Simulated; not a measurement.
**C₆H₁₈BP: single points with varied inputs**

Aim: run C₆H₁₈BP under a spread of inputs, and see what each costs and gives.

The runs use an electronic-structure code, Gaussian basis; the settings change from run to run.

**1. The geometry**

The structure was relaxed beforehand with PBE0-D4 in a triple-zeta def2 set.

SMILES `[BH3-][P+](CC)(CC)CC`, 26 atoms, charge 0, spin multiplicity 1.

Atoms are counted from 1 here; the program's logs count them from 0.

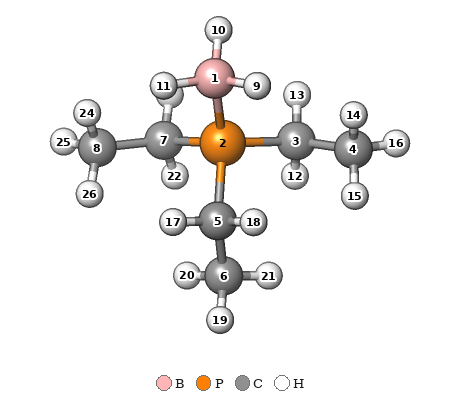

The geometry (boron pink, phosphorus orange, carbon grey, hydrogen white); atoms are numbered from 1 in the order of the file.

**2. r2SCAN50/STO-3G**

Options: a point charge of 0.50 e beside it.

The input, in.yaml:

```yaml
crystal:
  periodic: [false, false, false]
  atoms:
    - {symbol: B, position_ang: [-0.137080, -2.264096, 0.531887]}
    - {symbol: P, position_ang: [-0.045632, -0.460483, -0.054517]}
    - {symbol: C, position_ang: [-1.537741, 0.101909, -0.936307]}
    - {symbol: C, position_ang: [-2.794364, 0.069233, -0.079753]}
    - {symbol: C, position_ang: [0.207746, 0.714046, 1.314912]}
    - {symbol: C, position_ang: [0.292112, 2.184827, 0.944136]}
    - {symbol: C, position_ang: [1.292399, -0.143520, -1.250042]}
    - {symbol: C, position_ang: [2.679945, -0.419583, -0.691198]}
    - {symbol: H, position_ang: [-1.078401, -2.319037, 1.295575]}
    - {symbol: H, position_ang: [-0.300433, -2.917090, -0.479433]}
    - {symbol: H, position_ang: [0.919992, -2.489684, 1.083168]}
    - {symbol: H, position_ang: [-1.359696, 1.101706, -1.343869]}
    - {symbol: H, position_ang: [-1.640910, -0.576573, -1.788859]}
    - {symbol: H, position_ang: [-2.950812, -0.923268, 0.345153]}
    - {symbol: H, position_ang: [-2.736795, 0.781900, 0.746302]}
    - {symbol: H, position_ang: [-3.671538, 0.328234, -0.676133]}
    - {symbol: H, position_ang: [1.115061, 0.379266, 1.826036]}
    - {symbol: H, position_ang: [-0.608939, 0.526626, 2.018092]}
    - {symbol: H, position_ang: [0.441994, 2.797961, 1.835469]}
    - {symbol: H, position_ang: [1.125478, 2.384961, 0.267006]}
    - {symbol: H, position_ang: [-0.622111, 2.533566, 0.458684]}
    - {symbol: H, position_ang: [1.209015, 0.882983, -1.619819]}
    - {symbol: H, position_ang: [1.084862, -0.805411, -2.096612]}
    - {symbol: H, position_ang: [2.748239, -1.436626, -0.302648]}
    - {symbol: H, position_ang: [3.437236, -0.298454, -1.468392]}
    - {symbol: H, position_ang: [2.930375, 0.266627, 0.121191]}
basis:
  gaussian: {orbitals: STO-3G, point_charges: [{charge: 0.50, position_ang: [6.321, 0.066, 0.377]}]}
hamiltonian: {xc: {name: r2SCAN50}}
output: {forces: true}
```

The run is started by

```
$ dft run in.yaml --threads 4 --pin off --events-out ev --progress --plain --max-ram 41984MiB --backend cpu
```

What it wrote, shortened:

```text
Functional definition: r2SCAN50
  name "r2SCAN50"
  cite "Bursch, Neugebauer, Ehlert & Grimme, J. Chem. Phys. 156, 134105 (2022) doi:10.1063/5.0086040"
  cite "Furness, Kaplan, Ning, Perdew & Sun, J. Phys. Chem. Lett. 11, 8208 (2020) doi:10.1021/acs.jpclett.0c02405"
  cite "Furness, Kaplan, Ning, Perdew & Sun, J. Phys. Chem. Lett. 11, 9248 (2020) doi:10.1021/acs.jpclett.0c03077"
  parent r2scan
[...]
855 factors; integrals over basis functions are off by at most 4.8e-5 eV
[...]
mean field -16288.45227683 eV, -598.5895804641 hartree, gradient 1.0e-5 eV, S^2 0.000000; 0 other end points of the search recorded, 0 dependent functions left out
[...]
reference -16288.45228213 eV, -598.5895806589 hartree; 37, 37 occupied and 25, 25 virtual orbitals, 855 factors
Total energy: -16288.45228213 eV, -598.5895806589 hartree
Atom 0 at    -0.137080    -2.264096     0.531887 Å, force    -0.067936    -1.773794     0.541003 eV/Å
Atom 1 at    -0.045632    -0.460483    -0.054517 Å, force    -0.104796     0.113172     0.192806 eV/Å
Atom 2 at    -1.537741     0.101909    -0.936307 Å, force     0.249305     0.123625    -0.746247 eV/Å
Atom 3 at    -2.794364     0.069233    -0.079753 Å, force    -0.431675     0.079717     0.365373 eV/Å
Atom 4 at     0.207746     0.714046     1.314912 Å, force     0.067799    -0.553828     0.602733 eV/Å
Atom 5 at     0.292112     2.184827     0.944136 Å, force     0.041685     0.639562    -0.191090 eV/Å
[...]
Atom 10 at     0.919992    -2.489684     1.083168 Å, force    -1.329872     0.309257    -0.737271 eV/Å
Atom 11 at    -1.359696     1.101706    -1.343869 Å, force    -0.127859    -0.169589     0.128585 eV/Å
Atom 12 at    -1.640910    -0.576573    -1.788859 Å, force    -0.141546     0.172690     0.181692 eV/Å
Atom 13 at    -2.950812    -0.923268     0.345153 Å, force     0.046458     0.082476    -0.095862 eV/Å
Atom 14 at    -2.736795     0.781900     0.746302 Å, force     0.053122    -0.104973    -0.166686 eV/Å
Atom 15 at    -3.671538     0.328234    -0.676133 Å, force     0.181715    -0.056352     0.029228 eV/Å
Atom 16 at     1.115061     0.379266     1.826036 Å, force    -0.142068     0.251498    -0.089729 eV/Å
Atom 17 at    -0.608939     0.526626     2.018092 Å, force     0.140338     0.223052    -0.143363 eV/Å
Atom 18 at     0.441994     2.797961     1.835469 Å, force    -0.033485    -0.168516    -0.091601 eV/Å
Atom 19 at     1.125478     2.384961     0.267006 Å, force    -0.126123    -0.093574     0.108880 eV/Å
Atom 20 at    -0.622111     2.533566     0.458684 Å, force     0.127952    -0.122789     0.095556 eV/Å
Atom 21 at     1.209015     0.882983    -1.619819 Å, force     0.145907    -0.200993     0.092542 eV/Å
Atom 22 at     1.084862    -0.805411    -2.096612 Å, force     0.228867     0.141839     0.151211 eV/Å
Atom 23 at     2.748239    -1.436626    -0.302648 Å, force    -0.080489     0.071369    -0.074005 eV/Å
Atom 24 at     3.437236    -0.298454    -1.468392 Å, force    -0.174766    -0.032249     0.029996 eV/Å
Atom 25 at     2.930375     0.266627     0.121191 Å, force    -0.152484    -0.065361    -0.119972 eV/Å
Dipole moment:    -0.041956     1.177788    -0.378220 e Å
```

Wall time 6 s (4 threads of AMD EPYC 7R13, shared host).

Largest force 1.856 eV/Å, dipole 5.95 D.

**3. wB97/aug-cc-pVTZ**

Set apart from the defaults: atoms shaken by 0.15 Å.

The input, in.yaml:

```yaml
crystal:
  periodic: [false, false, false]
  atoms:
    - {symbol: B, position_ang: [-0.293521, -2.465200, 0.587465]}
    - {symbol: P, position_ang: [-0.183816, -0.277655, 0.079848]}
    - {symbol: C, position_ang: [-1.266781, 0.193914, -0.948005]}
    - {symbol: C, position_ang: [-2.687774, 0.034692, -0.420788]}
    - {symbol: C, position_ang: [0.131220, 0.761747, 1.185719]}
    - {symbol: C, position_ang: [0.424137, 2.060006, 0.665352]}
    - {symbol: C, position_ang: [1.461253, -0.050980, -1.240504]}
    - {symbol: C, position_ang: [2.572807, -0.392187, -0.581924]}
    - {symbol: H, position_ang: [-1.231807, -2.524627, 1.256635]}
    - {symbol: H, position_ang: [-0.187020, -2.856576, -0.600755]}
    - {symbol: H, position_ang: [1.089004, -2.489205, 1.144402]}
    - {symbol: H, position_ang: [-1.571206, 1.063815, -1.311282]}
    - {symbol: H, position_ang: [-1.584965, -0.622711, -1.833846]}
    - {symbol: H, position_ang: [-2.962071, -0.671550, 0.490013]}
    - {symbol: H, position_ang: [-2.742561, 0.802177, 0.610936]}
    - {symbol: H, position_ang: [-3.423386, 0.398490, -0.479987]}
    - {symbol: H, position_ang: [1.064134, 0.211516, 1.956811]}
    - {symbol: H, position_ang: [-0.740649, 0.680002, 2.025109]}
    - {symbol: H, position_ang: [0.493391, 2.795384, 1.791837]}
    - {symbol: H, position_ang: [1.302078, 2.677992, 0.189297]}
    - {symbol: H, position_ang: [-0.835514, 2.556688, 0.553385]}
    - {symbol: H, position_ang: [1.299124, 0.817857, -1.401304]}
    - {symbol: H, position_ang: [1.147314, -0.722787, -1.836739]}
    - {symbol: H, position_ang: [2.496654, -1.355506, -0.238320]}
    - {symbol: H, position_ang: [3.237896, -0.174556, -1.329018]}
    - {symbol: H, position_ang: [3.036226, 0.121467, 0.248051]}
basis:
  gaussian: {orbitals: aug-cc-pVTZ}
hamiltonian: {xc: {name: wB97}}
output: {forces: true}
```

The run is started by

```
$ dft run in.yaml --threads 4 --pin off --events-out ev --progress --plain --max-ram 41984MiB --backend cuda --devices 0, --max-vram 37GiB
```

What it wrote, shortened:

```text
Functional definition: wB97
  name "wB97"
  cite "Chai & Head-Gordon, J. Chem. Phys. 128, 084106 (2008) doi:10.1063/1.2834918"
  cite "Becke, J. Chem. Phys. 107, 8554 (1997) doi:10.1063/1.475007"
[...]
  # The coefficients of nought are those of the uniform gas.
[...]
      + integral(e_c_pw_opposite_spin*poly(b97_u_opposite, 1, cos1, cos2, cos3, cos4))
2900 factors; their error is unknown
1729 factors; integrals over basis functions are off by at most 1.9e-5 eV
[...]
mean field -16466.82681335 eV, -605.1447237746 hartree, gradient 7.8e-5 eV, S^2 0.000000; 0 other end points of the search recorded, 0 dependent functions left out
[...]
reference -16466.82678635 eV, -605.1447227822 hartree; 37, 37 occupied and 749, 749 virtual orbitals, 2900 factors
Total energy: -16466.82678635 eV, -605.1447227822 hartree
[...]
Atom 16 at     1.064134     0.211516     1.956811 Å, force    -2.549243     1.673587    -2.667690 eV/Å
Atom 17 at    -0.740649     0.680002     2.025109 Å, force     1.882358     0.867644    -1.947451 eV/Å
Atom 18 at     0.493391     2.795384     1.791837 Å, force     0.054902    -1.975089    -3.085417 eV/Å
Atom 19 at     1.302078     2.677992     0.189297 Å, force    -1.846973    -2.433901     0.034931 eV/Å
Atom 20 at    -0.835514     2.556688     0.553385 Å, force     4.230783    -1.101445    -0.871052 eV/Å
Atom 21 at     1.299124     0.817857    -1.401304 Å, force    -1.665262    11.004753    -3.164002 eV/Å
Atom 22 at     1.147314    -0.722787    -1.836739 Å, force    -1.971267    -4.429202    -5.105287 eV/Å
Atom 23 at     2.496654    -1.355506    -0.238320 Å, force     0.601010    -2.803511     0.296639 eV/Å
Atom 24 at     3.237896    -0.174556    -1.329018 Å, force     3.250557    -0.713217    -1.786979 eV/Å
Atom 25 at     3.036226     0.121467     0.248051 Å, force    -0.790814     1.050011     0.596581 eV/Å
Dipole moment:    -0.111639     1.161968    -0.169108 e Å
```

Run time: 18 s. Hardware: 1 × H100 (card shared with other runs) with 4 threads of AMD EPYC 7R13, shared host; peak host memory 1.7 GiB.

Largest force 21.624 eV/Å, dipole 5.67 D.

**4. PBE0/def2-TZVPD**

Set apart from the defaults: charge +1, multiplicity 2, restricted open-shell orbitals, atoms shaken by 0.15 Å, D3(BJ) with three-body dispersion, the search for lower states set to light.

The input, in.yaml:

```yaml
crystal:
  periodic: [false, false, false]
  atoms:
    - {symbol: B, position_ang: [-0.226682, -2.215049, 0.483802]}
    - {symbol: P, position_ang: [-0.078487, -0.512178, 0.127252]}
    - {symbol: C, position_ang: [-1.771606, -0.052406, -1.138722]}
    - {symbol: C, position_ang: [-2.981302, 0.267485, -0.168165]}
    - {symbol: C, position_ang: [0.476196, 0.763105, 1.271802]}
    - {symbol: C, position_ang: [-0.001458, 2.050646, 0.948718]}
    - {symbol: C, position_ang: [1.222086, -0.148049, -1.354271]}
    - {symbol: C, position_ang: [2.723180, -0.580212, -0.700076]}
    - {symbol: H, position_ang: [-1.403784, -2.330477, 1.420393]}
    - {symbol: H, position_ang: [-0.304273, -3.044045, -0.312916]}
    - {symbol: H, position_ang: [0.974293, -2.332692, 1.127740]}
    - {symbol: H, position_ang: [-1.431611, 1.026436, -1.312293]}
    - {symbol: H, position_ang: [-1.706434, -0.415070, -1.976967]}
    - {symbol: H, position_ang: [-3.361383, -0.770945, 0.510861]}
    - {symbol: H, position_ang: [-2.472256, 0.844032, 0.647641]}
    - {symbol: H, position_ang: [-3.543435, 0.158500, -0.938744]}
    - {symbol: H, position_ang: [1.300057, 0.550705, 1.613084]}
    - {symbol: H, position_ang: [-0.925330, 0.466151, 1.947330]}
    - {symbol: H, position_ang: [0.769798, 2.809484, 1.784709]}
    - {symbol: H, position_ang: [1.014215, 2.234424, 0.382644]}
    - {symbol: H, position_ang: [-0.675455, 2.682402, 0.166941]}
    - {symbol: H, position_ang: [1.374171, 0.713929, -1.715675]}
    - {symbol: H, position_ang: [1.247462, -1.130203, -1.963807]}
    - {symbol: H, position_ang: [2.944403, -1.659826, -0.125209]}
    - {symbol: H, position_ang: [3.281385, -0.251882, -1.751039]}
    - {symbol: H, position_ang: [2.849601, 0.140685, -0.129504]}
basis:
  gaussian: {orbitals: def2-TZVPD}
total_charge: 1
magnetization: {spin_polarized: false, initial_magnetization: 1}
hamiltonian: {xc: {name: PBE0}, dispersion: d3bjatm}
scf: {lower_state_search: light}
```

Same command.

What it wrote, shortened:

```text
Functional definition: PBE0
  name "PBE0"
  cite "Adamo & Barone, J. Chem. Phys. 110, 6158 (1999) doi:10.1063/1.478522"
  cite "Perdew, Burke & Ernzerhof, Phys. Rev. Lett. 77, 3865 (1996) doi:10.1103/PhysRevLett.77.3865"
  parent pbe
[...]
2419 factors; their error is unknown
[...]
mean field -16448.20865064 eV, -604.4605189146 hartree, gradient 2.0e-5 eV, S^2 0.750000; 8 other end points of the search recorded, 0 dependent functions left out
reference -16448.20870167 eV, -604.4605207901 hartree; 37, 36 occupied and 427, 428 virtual orbitals, 2419 factors
Total energy: -16448.90568203 eV, -604.4861343460 hartree
```

Wall time 21 s (1 × H100 (card shared with other runs) with 4 threads of AMD EPYC 7R13, shared host); peak host memory 1.3 GiB.

**5. B2PLYP/6-31G**

This run has unrestricted orbitals, atoms shaken by 0.08 Å.

The input, in.yaml:

```yaml
crystal:
  periodic: [false, false, false]
  atoms:
    - {symbol: B, position_ang: [-0.154823, -2.235772, 0.563853]}
    - {symbol: P, position_ang: [-0.040946, -0.590700, -0.126658]}
    - {symbol: C, position_ang: [-1.457492, 0.145557, -0.967848]}
    - {symbol: C, position_ang: [-2.699340, -0.072320, -0.044532]}
    - {symbol: C, position_ang: [0.171781, 0.752865, 1.252994]}
    - {symbol: C, position_ang: [0.422482, 2.160014, 1.014103]}
    - {symbol: C, position_ang: [1.299137, -0.170319, -1.397709]}
    - {symbol: C, position_ang: [2.651223, -0.390403, -0.688670]}
    - {symbol: H, position_ang: [-1.065250, -2.299554, 1.325476]}
    - {symbol: H, position_ang: [-0.389506, -3.084919, -0.514533]}
    - {symbol: H, position_ang: [1.021386, -2.423849, 1.177241]}
    - {symbol: H, position_ang: [-1.319419, 1.103596, -1.296918]}
    - {symbol: H, position_ang: [-1.732744, -0.430399, -1.705038]}
    - {symbol: H, position_ang: [-2.974132, -1.051225, 0.265291]}
    - {symbol: H, position_ang: [-2.565689, 0.725445, 0.779050]}
    - {symbol: H, position_ang: [-3.548497, 0.332578, -0.745858]}
    - {symbol: H, position_ang: [1.264342, 0.556228, 1.816438]}
    - {symbol: H, position_ang: [-0.725508, 0.554226, 2.026118]}
    - {symbol: H, position_ang: [0.550259, 2.856541, 1.896004]}
    - {symbol: H, position_ang: [1.151942, 2.516464, 0.298194]}
    - {symbol: H, position_ang: [-0.690537, 2.518954, 0.467641]}
    - {symbol: H, position_ang: [1.312950, 0.721978, -1.634013]}
    - {symbol: H, position_ang: [1.036170, -0.824553, -2.204122]}
    - {symbol: H, position_ang: [2.647080, -1.526907, -0.425371]}
    - {symbol: H, position_ang: [3.467004, -0.230882, -1.318987]}
    - {symbol: H, position_ang: [2.801246, 0.308765, -0.013689]}
basis:
  gaussian: {orbitals: 6-31G}
magnetization: {spin_polarized: true, initial_magnetization: 0}
hamiltonian: {xc: {name: B2PLYP}}
output: {forces: true}
```

The run is started by

```
$ dft run in.yaml --threads 4 --pin off --events-out ev --progress --plain --max-ram 41984MiB --backend cpu
```

What it wrote, shortened:

```text
Functional definition: B2PLYP
  name "B2PLYP"
  cite "Grimme, J. Chem. Phys. 124, 034108 (2006) doi:10.1063/1.2148954"
  cite "Becke, Phys. Rev. A 38, 3098 (1988) doi:10.1103/PhysRevA.38.3098"
  cite "Lee, Yang & Parr, Phys. Rev. B 37, 785 (1988) doi:10.1103/PhysRevB.37.785"
[...]
1604 factors; integrals over basis functions are off by at most 2.4e-4 eV
[...]
mean field -16449.79910455 eV, -604.5189670180 hartree, gradient 3.9e-6 eV, S^2 0.000000; 0 other end points of the search recorded, 0 dependent functions left out
12 core orbitals not correlated: weight in the atoms' cores, before any rotation towards them, 1.000 or more for the frozen orbitals, at most 0.000 for the correlated occupied ones
reference -16449.79928955 eV, -604.5189738166 hartree; 25, 25 occupied and 75, 75 virtual orbitals, 1604 factors
second order -23.88638331 eV of doubles, -0.00000000 eV of singles
[...]
Atom 16 at     1.264342     0.556228     1.816438 Å, force    -2.930974    -1.081342    -0.848665 eV/Å
Atom 17 at    -0.725508     0.554226     2.026118 Å, force     2.264796     0.448717    -1.595777 eV/Å
Atom 18 at     0.550259     2.856541     1.896004 Å, force    -0.321732    -1.188832    -0.490582 eV/Å
Atom 19 at     1.151942     2.516464     0.298194 Å, force     0.582758    -0.662541    -0.399248 eV/Å
Atom 20 at    -0.690537     2.518954     0.467641 Å, force     2.930258     0.020577     1.378293 eV/Å
Atom 21 at     1.312950     0.721978    -1.634013 Å, force    -0.956797     9.336457    -2.771166 eV/Å
Atom 22 at     1.036170    -0.824553    -2.204122 Å, force     0.493519    -0.434032    -0.799524 eV/Å
Atom 23 at     2.647080    -1.526907    -0.425371 Å, force     0.595313     2.286633     0.531983 eV/Å
Atom 24 at     3.467004    -0.230882    -1.318987 Å, force     1.489389    -0.070814    -1.833410 eV/Å
Atom 25 at     2.801246     0.308765    -0.013689 Å, force     0.283126     2.841421     4.509032 eV/Å
Dipole moment:     0.066774     0.976505    -0.390631 e Å
```

Wall time 25 s (4 threads of AMD EPYC 7R13, shared host); peak memory 0.88 GiB.

Largest force 9.786 eV/Å, dipole 5.06 D, ⟨S²⟩ 0.000.

**6. B97M-V/def2-TZVPP**

Set apart from the defaults: multiplicity 3, finite nuclei.

The input, in.yaml:

```yaml
crystal:
  periodic: [false, false, false]
  atoms:
    - {symbol: B, position_ang: [-0.137080, -2.264096, 0.531887]}
    - {symbol: P, position_ang: [-0.045632, -0.460483, -0.054517]}
    - {symbol: C, position_ang: [-1.537741, 0.101909, -0.936307]}
    - {symbol: C, position_ang: [-2.794364, 0.069233, -0.079753]}
    - {symbol: C, position_ang: [0.207746, 0.714046, 1.314912]}
    - {symbol: C, position_ang: [0.292112, 2.184827, 0.944136]}
    - {symbol: C, position_ang: [1.292399, -0.143520, -1.250042]}
    - {symbol: C, position_ang: [2.679945, -0.419583, -0.691198]}
    - {symbol: H, position_ang: [-1.078401, -2.319037, 1.295575]}
    - {symbol: H, position_ang: [-0.300433, -2.917090, -0.479433]}
    - {symbol: H, position_ang: [0.919992, -2.489684, 1.083168]}
    - {symbol: H, position_ang: [-1.359696, 1.101706, -1.343869]}
    - {symbol: H, position_ang: [-1.640910, -0.576573, -1.788859]}
    - {symbol: H, position_ang: [-2.950812, -0.923268, 0.345153]}
    - {symbol: H, position_ang: [-2.736795, 0.781900, 0.746302]}
    - {symbol: H, position_ang: [-3.671538, 0.328234, -0.676133]}
    - {symbol: H, position_ang: [1.115061, 0.379266, 1.826036]}
    - {symbol: H, position_ang: [-0.608939, 0.526626, 2.018092]}
    - {symbol: H, position_ang: [0.441994, 2.797961, 1.835469]}
    - {symbol: H, position_ang: [1.125478, 2.384961, 0.267006]}
    - {symbol: H, position_ang: [-0.622111, 2.533566, 0.458684]}
    - {symbol: H, position_ang: [1.209015, 0.882983, -1.619819]}
    - {symbol: H, position_ang: [1.084862, -0.805411, -2.096612]}
    - {symbol: H, position_ang: [2.748239, -1.436626, -0.302648]}
    - {symbol: H, position_ang: [3.437236, -0.298454, -1.468392]}
    - {symbol: H, position_ang: [2.930375, 0.266627, 0.121191]}
basis:
  gaussian: {orbitals: def2-TZVPP, nuclear_model: gaussian}
magnetization: {spin_polarized: true, initial_magnetization: 2}
hamiltonian: {xc: {name: B97M-V}}
```

The run is started by

```
$ dft run in.yaml --threads 4 --pin off --events-out ev --progress --plain --max-ram 41984MiB --backend cuda --devices 0, --max-vram 37GiB
```

What it wrote, shortened:

```text
Functional definition: B97M-V
  name "B97M-V"
  cite "Mardirossian & Head-Gordon, J. Chem. Phys. 142, 074111 (2015) doi:10.1063/1.4907719"
  cite "Becke, J. Chem. Phys. 107, 8554 (1997) doi:10.1063/1.475007"
  cite "Vydrov & Van Voorhis, J. Chem. Phys. 133, 244103 (2010) doi:10.1063/1.3521275"
  # Of w^i u^j: cxij and so on, Table III.
[...]
  gx(w, u) = cx00 + cx01*u + cx02*u^2 + (cx10 + cx11*u)*w
  gss(w, u) = css00 + css02*u^2 + css10*w + (css32*w^3 + css42*w^4)*u^2
  gos(w, u) = cos00 + cos01*u + cos03*u^3 + cos10*w + cos32*w^3*u^2
[...]
      + integral(e_c_pw_mod_opposite_spin*gos(b97_w_opposite, b97_u_opposite)) + vv10(b, c)
2598 factors; their error is unknown
[...]
mean field -16476.02364901 eV, -605.4827012512 hartree, gradient 9.6e-6 eV, S^2 2.002694; 10 other end points of the search recorded, 0 dependent functions left out
reference -16476.02374828 eV, -605.4827048994 hartree; 38, 36 occupied and 473, 475 virtual orbitals, 2598 factors
Total energy: -16476.02374828 eV, -605.4827048994 hartree
```

It took 55 s on 1 × H100 (card shared with other runs) with 4 threads of AMD EPYC 7R13, shared host; peak host memory 1.9 GiB.

⟨S²⟩ 2.003.

**7. B3LYP5/x2c-TZVPPall**

This run has charge -1, multiplicity 2, density fitting with cc-pVTZ-jkfit.

in.yaml, as its differences from that of step 6:

```diff
@@ -30,4 +30,5 @@
 basis:
-  gaussian: {orbitals: def2-TZVPP, nuclear_model: gaussian}
-magnetization: {spin_polarized: true, initial_magnetization: 2}
-hamiltonian: {xc: {name: B97M-V}}
+  gaussian: {orbitals: x2c-TZVPPall, fitting: {mean_field: cc-pVTZ-jkfit}}
+total_charge: -1
+magnetization: {spin_polarized: true, initial_magnetization: 1}
+hamiltonian: {xc: {name: B3LYP5}}
```

Same command.

What it wrote, shortened:

```text
Functional definition: B3LYP5
  name "B3LYP5"
  cite "Stephens, Devlin, Chabalowski & Frisch, J. Phys. Chem. 98, 11623 (1994) doi:10.1021/j100096a001"
  cite "Becke, Phys. Rev. A 38, 3098 (1988) doi:10.1103/PhysRevA.38.3098"
  cite "Lee, Yang & Parr, Phys. Rev. B 37, 785 (1988) doi:10.1103/PhysRevB.37.785"
  cite "Vosko, Wilk & Nusair, Can. J. Phys. 58, 1200 (1980) doi:10.1139/p80-159"
[...]
1214 factors; integrals over basis functions are off by at most 1.1e0 eV
[...]
mean field -16501.78258861 eV, -606.4293248214 hartree, gradient 3.5e-5 eV, S^2 0.750326; 5 other end points of the search recorded, 0 dependent functions left out
reference -16501.78301062 eV, -606.4293403301 hartree; 38, 37 occupied and 473, 474 virtual orbitals, 1214 factors
Total energy: -16501.78301062 eV, -606.4293403301 hartree
Relativity: scalar
```

It took 9.1 s on 1 × H100 (card shared with other runs) with 4 threads of AMD EPYC 7R13, shared host; peak host memory 1.1 GiB.

⟨S²⟩ 0.750.

(Part 1 of 2 ends here.)
